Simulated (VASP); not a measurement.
# Electron bands of BaWO₄

BaWO₄ in the tetragonal space group I4₁/a, with a = 5.667 Å and c = 12.739 Å. The bands below were calculated in VASP with the PBEsol functional (10 × 10 × 10 k-points). Zero is the top of the valence band.

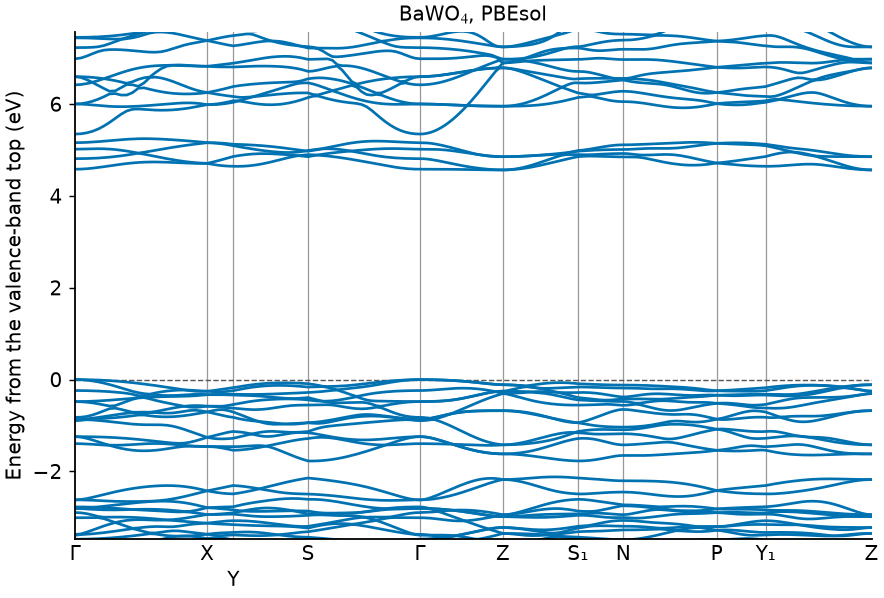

On the lines shown, the highest filled state is at Γ, the lowest empty one between Z and Γ (about 9 % of the way from Z). The gap between them is 4.57 eV and indirect; the smallest vertical gap is 4.58 eV, at Γ. The top valence bands (12 of them) reach down to −1.8 eV. Gaps from PBEsol tend to fall short of measured ones, often by a third or more. The run leaves out spin–orbit coupling, which for W splits and shifts bands noticeably.

| point | highest filled (eV) | lowest empty (eV) | difference (eV) |
| --- | --- | --- | --- |
| Γ | 0.00 | 4.58 | 4.58 |
| X | −0.25 | 4.71 | 4.96 |
| Y | −0.18 | 4.65 | 4.82 |
| S | −0.09 | 4.86 | 4.95 |
| Z | −0.11 | 4.57 | 4.68 |
| S₁ | −0.09 | 4.86 | 4.95 |
| N | −0.12 | 4.85 | 4.97 |
| P | −0.24 | 4.72 | 4.96 |
| Y₁ | −0.18 | 4.65 | 4.82 |

Measured cost: 24 min on 8 MPI ranks of Intel Xeon Platinum 8488C (Sapphire Rapids), shared host (VASP, SCF and bands, PBEsol, BaWO4, 12 atoms, k-mesh 10×10×10, cutoff 520 eV).
